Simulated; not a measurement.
# CeBRh3 (Pm-3m): phonon-mediated transition temperature, part 2 of 2

Aim: the phonon-mediated transition temperature of CeBRh3 (Pm-3m) at ambient pressure, over a range of μ*. The cell shown first is a relaxed one, from steps not shown here.

DFT PBEsol, scalar-relativistic, plane waves, PAW, the trivalent lanthanide norm-conserving with 4f in the core; PAW set nc+soft_1.

So far, log mean phonon energy ħω_log (meV): step 2 (coupling and resistivity: q 2×2×2, k 6×6×6, scattering 8×8×8) 15.6.

## 3. Resistivity: scattering mesh 12×12×12

The next rung changes the scattering mesh, which samples the Fermi surface.

Input file input.yaml:

```yaml
crystal:
  lattice:
    - [4.2315271803, 0.0, 0.0]
    - [0.0, 4.2315271803, 0.0]
    - [0.0, 0.0, 4.2315271803]
  atoms:
    - { symbol: Ce, position: [0.0, 0.0, 0.0] }
    - { symbol: B, position: [0.5, 0.5, 0.5] }
    - { symbol: Rh, position: [0.0, 0.5, 0.5] }
    - { symbol: Rh, position: [0.5, 0.0, 0.5] }
    - { symbol: Rh, position: [0.5, 0.5, 0.0] }
kpoints:
  mp_grid: { grid: [6, 6, 6] }
hamiltonian:
  xc: pbesol
  pseudopotentials:
    kind: paw
    paw:
      Ce: "pseudopotentials/pbe/nc/lanthanide_3plus/Ce.nc.paw"
      folder: soft_1
    xc_functional: pbe
scf:
  occupations: { method: methfessel_paxton, width: 0.2 }
output:
  eigenvalues: true
phonons:
  method: dfpt
  qmesh: [2, 2, 2]
  temperatures: { t_max: 1000, t_step: 50 }
  qpath:
    path:
      - [[0.0, 0.0, 0.0], [0.0, 0.5, 0.0], [0.5, 0.5, 0.0], [0.0, 0.0, 0.0], [0.5, 0.5, 0.5], [0.0, 0.5, 0.0]]
      - [[0.5, 0.5, 0.5], [0.5, 0.5, 0.0]]
    npoints: 10
  electrical_resistivity:
    mesh: [12, 12, 12]
    temperatures: [20.0, 50.0, 80.0, 100.0, 150.0, 200.0, 273.0, 300.0, 400.0, 500.0, 600.0, 800.0]
  superconductivity: { mesh: [12, 12, 12] }
```

Started as:

```sh
> dft run input.yaml --threads 8 --pin off --max-ram 20480MiB --backend cpu --events-out ev --progress --plain --runs-dir out
```

Numbers of over 12 decimals in the logs are rounded to 6 here.

Log:

```text
[...]
Crystal: 5 atoms, lattice volume = 75.769 Å³
Basis set: ecut = 653.07327 eV, 2897 PW (Γ), exchange–correlation on 72×72×72 points (8 copies of the dense FFT grid, shifted against one another)
Bands: 39, of which v1, the nominal top of the filled ones, is band 33 counted from 1 (32 counted from 0)
Symmetry: 48 space group operations
k-points: 20 of 216
[...]
SCF iter   1: F=—  HF=-20150.946115 eV  |F-HF|=—  |Δ(HF+E_count)|=         —  Δρ=2.05e-1  dr2=4.82e1  ethr=3.10e-3  ⟨swp⟩=4.9  Hψ=2478  notcnv=0
[...]
SCF iter  11: F=-20142.711101 eV  HF=-20142.711101 eV  |F-HF|=0.00e0  |Δ(HF+E_count)|=  7.28e-12  S|Δr|=    0.00e0  Δρ=5.60e-8  dr2=2.44e-12  ethr=1.00e-12  ⟨swp⟩=10.1  Hψ=3725  notcnv=0
SCF 1 converged in 11 iterations: F = -20142.711101 eV  dr2 = 2.44e-12
[...]
NSCF: frozen V_eff on 20 k-points
[...]
SCF iter   1: F=—  HF=-20150.946115 eV  |F-HF|=—  |Δ(HF+E_count)|=         —  Δρ=2.05e-1  dr2=4.82e1  ethr=3.10e-3  ⟨swp⟩=4.9  Hψ=2478  notcnv=0
[...]
SCF iter  11: F=-20142.711101 eV  HF=-20142.711101 eV  |F-HF|=0.00e0  |Δ(HF+E_count)|=  7.28e-12  S|Δr|=    0.00e0  Δρ=5.56e-8  dr2=2.40e-12  ethr=1.00e-12  ⟨swp⟩=2.5  Hψ=1518  notcnv=0
SCF 2 converged in 11 iterations: F = -20142.711101 eV  dr2 = 2.40e-12
[...]
SCF converged after 11 iterations
[...]
Free energy (F): -20142.711101 eV
[...]
Internal energy: -20142.700529 eV  (E = F + TS)
E sigma→0 (E₀):  -20142.708458 eV
Entropy (-TS):   -0.010572 eV (-2.114 meV/atom)
Fermi energy:    17.897375 eV
[...]
--- Band table (eV; the first three rows and the last of 20) ---
  k-point 0: bands = [... 29 lower, 17.3745, 17.3745, 18.1263, 18.1607, 18.1607, 18.1607, 21.5391, 21.5391, ... 2 higher]
  k-point 1: bands = [... 29 lower, 16.7023, 17.6545, 17.9362, 18.1613, 18.8850, 18.8850, 21.4207, 21.9649, ... 2 higher]
  k-point 2: bands = [... 29 lower, 16.6920, 17.2038, 17.4458, 18.1623, 19.5317, 19.5317, 21.1496, 21.9758, ... 2 higher]
  k-point 19: bands = [... 29 lower, 17.9894, 17.9894, 17.9894, 19.9241, 19.9241, 19.9241, 20.6561, 20.6561, ... 2 higher]
[...]
ASR residual: 1.795e-5 → 0.000e0 eV/Å²; symmetrization residual: 1.010e-6 eV/Å²
  ASR residual per site (eV/Å²): 4.35e-6 9.65e-6 1.79e-5 1.79e-5 1.79e-5
[...]
--- Phonons (arbitrary-q DFPT): 4 irreducible q on the 2×2×2 mesh ---
[...]
interpolated dispersion: 62 rows × 15 modes
[...]
--- Electrical resistivity: potentials and phonons of a 2×2×2 supercell ---
[...]
at the Fermi level of each mesh (of a tensor a third of its trace):
[...]
12×12×12                     2.1100              3.9529    0.2585    0.2871          15.524
          6×6×6                     2.2925              3.9960    0.3095    0.3621          15.512
          3×3×3                     3.7746              4.0655    0.1617    0.6491          19.562
  resistivity on the deck's mesh, µΩ·cm:
[...]
20.00     3.1223e-2              no     3.1223e-2     3.1223e-2     3.1223e-2       6.4710e-2         3.2737e-2
     50.00      1.1332e0              no      1.1332e0      1.1332e0      1.1332e0        1.4488e0          1.0674e0
     80.00      3.3956e0              no      3.3956e0      3.3956e0      3.3956e0        3.7394e0          3.1326e0
    100.00      4.9953e0              no      4.9953e0      4.9953e0      4.9953e0        5.3105e0          4.5937e0
    150.00      8.8386e0              no      8.8386e0      8.8386e0      8.8386e0        9.1593e0          8.1236e0
    200.00      1.2557e1              no      1.2557e1      1.2557e1      1.2557e1        1.2963e1          1.1557e1
    273.00      1.7926e1              no      1.7926e1      1.7926e1      1.7926e1        1.8527e1          1.6533e1
    300.00      1.9899e1              no      1.9899e1      1.9899e1      1.9899e1        2.0592e1          1.8363e1
    400.00      2.7100e1              no      2.7100e1      2.7100e1      2.7100e1        2.8264e1          2.5064e1
    500.00      3.3974e1              no      3.3974e1      3.3974e1      3.3974e1        3.5944e1          3.1419e1
    600.00      4.0334e1              no      4.0334e1      4.0334e1      4.0334e1        4.3609e1          3.7263e1
    800.00      5.0950e1              no      5.0950e1      5.0950e1      5.0950e1        5.8853e1          4.6771e1
[...]
vibrations of 8 cells: unjudged by the run; compare a larger repeat
[...]
--- Superconductivity: potentials and phonons of a 2×2×2 supercell ---
           mesh         λ    ħω_log (meV)  μ* declared at (meV)
       12×12×12    0.2585          15.524               23.343
          6×6×6    0.3095          15.512               22.873
          3×3×3    0.1617          19.562               31.917
  λ by the species' shares of the modes' patterns: Ce 0.0566, B 0.0202, Rh 0.1817
[...]
0.08      0.056         0.056    none_found    none_found    none_found    none_found     none_found
      0.10      0.015         0.016    none_found    none_found    none_found    none_found     none_found
      0.12      0.003         0.003    none_found    none_found    none_found    none_found     none_found
      0.13      0.001         0.001    none_found    none_found    none_found    none_found     none_found
      0.14      0.000         0.000    none_found    none_found    none_found    none_found     none_found
      0.16      0.000         0.000    none_found    none_found    none_found    none_found     none_found
      0.20      0.000         0.000    none_found    none_found    none_found    none_found     none_found
  none_found: no transition down to 0.1 K
[...]
vibrations of 8 cells: unjudged by the run; compare a larger repeat
[...]
```

The job ended after 4.4 min (8 threads of Arm Neoverse V1, shared host; peak memory 3.5 GiB).

Numbers from this step:

```yaml
resistivity_at_300_k: 19.9 μΩ cm
coupling_constant_lambda: 0.2585
density_of_states_at_the_fermi_level: 2.11 states/eV a spin and cell
log_mean_phonon_energy_omega_log: 15.52 meV
transport_coupling_constant_lambda_tr: 0.2871, 0.2871, 0.2871 (xx, yy, zz)
drude_plasma_energy: 3.953, 3.953, 3.953 eV (xx, yy, zz)
resistivity_times_mean_free_path: 12.33, 12.33, 12.33 × 10⁻¹⁶ Ω m² (xx, yy, zz)
second_moment_phonon_energy_omega: 23.34 meV
```

An empty cell: under 1 mK by a formula, or no transition down to the floor of the Eliashberg search. Transition temperatures:

```csv
μ*,McMillan Tc (K),Allen–Dynes Tc (K)
0.08,0.0557,0.0562
0.1,0.0154,0.0155
0.12,0.00258,0.0026
0.13,-,-
0.14,-,-
0.16,-,-
0.2,-,-
```

The Eliashberg function α²F has structure finer than the step of the table below, so its rows give means over 5 meV, whole bins alone (the curve runs from 0.292 to 74.5 meV). Peaks (meV: height): α²F 10.8: 0.133, 13.7: 0.111, 17.8: 0.404, 21.3: 0.131, 73.9: 0.175; α²F tr 10.8: 0.159, 17.8: 0.554, 20.7: 0.157, 73.9: 0.139.

Table of Eliashberg function α²F by phonon energy; means over each step:

```csv
phonon energy (meV),α²F,α²F tr
5,0.00707,0.00542
10,0.0740,0.0847
15,0.110,0.121
20,0.155,0.191
25,0.0100,0.00897
30,0.00141,9.1e-4
35,0,0
40,0,0
45,0,0
50,0,0
55,0,0
60,0.00489,0.00539
65,0.0198,0.0175
70,0.0424,0.0336
```

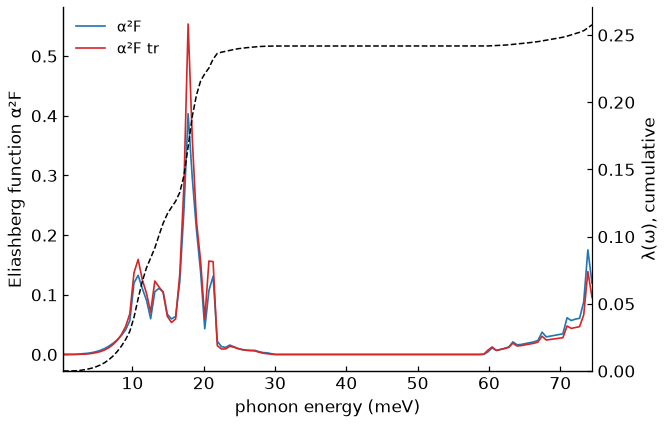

Eliashberg function α²F against phonon energy. The dashed line is the running λ.

The Eliashberg function α²F has structure finer than the step of the table below, so its rows give means over 5 meV, whole bins alone (the curve runs from 0.292 to 74.5 meV). Peaks (meV: height): α²F 10.8: 0.133, 17.8: 0.404, 21.3: 0.131, 73.9: 0.175; Ce 10.8: 0.0512, 14.3: 0.0417, 21.3: 0.0668; B 73.9: 0.175; Rh 17.8: 0.392.

The Eliashberg function α²F by phonon energy; means over each step:

```csv
phonon energy (meV),α²F,Ce,B,Rh
5,0.00707,0.00218,1.6e-4,0.00472
10,0.0740,0.0267,0.00132,0.0459
15,0.110,0.0209,0.00246,0.0868
20,0.155,0.0255,0.00105,0.129
25,0.0100,2.2e-4,1.8e-4,0.00961
30,0.00141,0,1.1e-5,0.00141
35,0,0,0,0
40,0,0,0,0
45,0,0,0,0
50,0,0,0,0
55,0,0,0,0
60,0.00489,0,0.00442,4.4e-4
65,0.0198,0,0.0187,0.00109
70,0.0424,2.5e-5,0.0415,9.1e-4
```

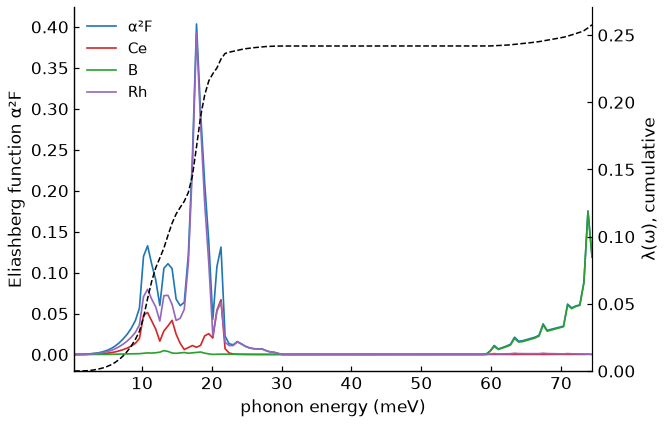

Eliashberg function α²F against phonon energy. The dashed line is the running λ.

## 4. Outcome

```json
{
 "meshes": "q 2×2×2, k 6×6×6, scattering 12×12×12",
 "coupling constant λ": "0.259",
 "log mean phonon energy ħω_log": "15.5 meV",
 "Allen–Dynes Tc at μ* = 0.1": "0.0155 K"
}
```

In the last run (PBEsol, q 2×2×2, k 6×6×6, scattering 12×12×12), with λ = 0.26 and ħω_log = 15.5 meV, Tc at μ* = 0.13 is under 1 mK by the formulas. In that run Allen and Dynes's formula gives no transition above 0.05 K at μ* = 0.10 or more. By the run's own test λ is not converged in the fine mesh: it moves by 20 % between the two finest. The run's transport test calls it not converged in the mesh; ρ(300 K) moves by 18 % in the component that moves most. These meshes are coarse. Over the runs, λ takes the values 0.264 and 0.259, in the order shown. In this family the pairing and the mass enhancement may come from spin or valence fluctuations and not from phonons. μ* is a typed number, phonons are harmonic, and spin fluctuations are left out; at μ* = 0.13 McMillan's formula turns 1 % in λ into about 24 % in Tc.

[Logs are printed without paths, hosts, clocks, repeated set-up lines and the standing remarks that a program may print on its own settings, such as how far it seeks lower states.]

[Hosts, paths, dates, database ids (printed as entryN), source tags and the programs' standing remarks are cut or masked in the printed files.]
